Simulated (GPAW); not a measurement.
The O K edge of atom 3 in InHO2 (Pnnm), with 1 H at 1.21 Å and 3 In at 2.19 Å (distorted tetrahedral, site symmetry m), was computed in 2 ways: full core hole (charged cell) and no core hole. Program and functional: GPAW, LDA, Gaussian full width 0.9 eV up to 4 eV, rising linearly to 3.5 eV at 25 eV; cells of 8 and 16 atoms (the run without a hole in the smaller).

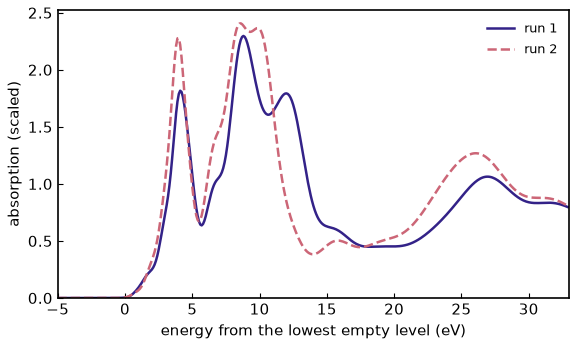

Each run is counted from its own lowest empty level or Fermi level and scaled to a mean of 1 over its first 20 eV.

Which run is which?

Run 1: no core hole (area from −2 to 6 eV 4.2, main maxima 4.1 eV (1.82), 8.8 eV (2.30) and 12.0 eV (1.79)). Run 2: full core hole (charged cell) (area from −2 to 6 eV 5.0, main maxima 4.0 eV (2.28), 8.6 eV (2.41) and 15.8 eV (0.50)). With each curve scaled to its own mean, the area from −2 to 6 eV with the hole is 5.0 against 4.2, and the centre of weight from −1 to 20 eV moves by -0.7 eV: the hole pulls the absorber's empty states down.

Wall times of the underlying runs (GPAW, LDA, InHO2, cutoff 500 eV), all on 4 MPI ranks of Intel Xeon Platinum 8375C at 2.90GHz (Ice Lake), shared host:

| run | atoms | k-mesh | spectrum's k-mesh | empty bands | core hole | wall time |
| --- | --- | --- | --- | --- | --- | --- |
| SCF | 8 | 6×5×8 | – | – | – | 25 s |
| core-level spectrum | 8 | 6×5×8 | 5×4×7 | 50 | – | 39 s |
| core-level spectrum | 16 | 4×4×4 | 5×5×5 | 96 | FCH | 2.7 min |

[Hosts, paths, dates, database ids (printed as entryN), source tags and the programs' standing remarks are cut or masked in the printed files.]

[Lists of maxima count a maximum above −3 eV only where it reaches 4 % of the highest in the window and stands out from its surroundings by 2 % of it (1.5 % where it reaches 55 %); shoulders and weaker maxima are passed over, and of the rest the first, up to two pre-edge ones and the few strongest are named.]
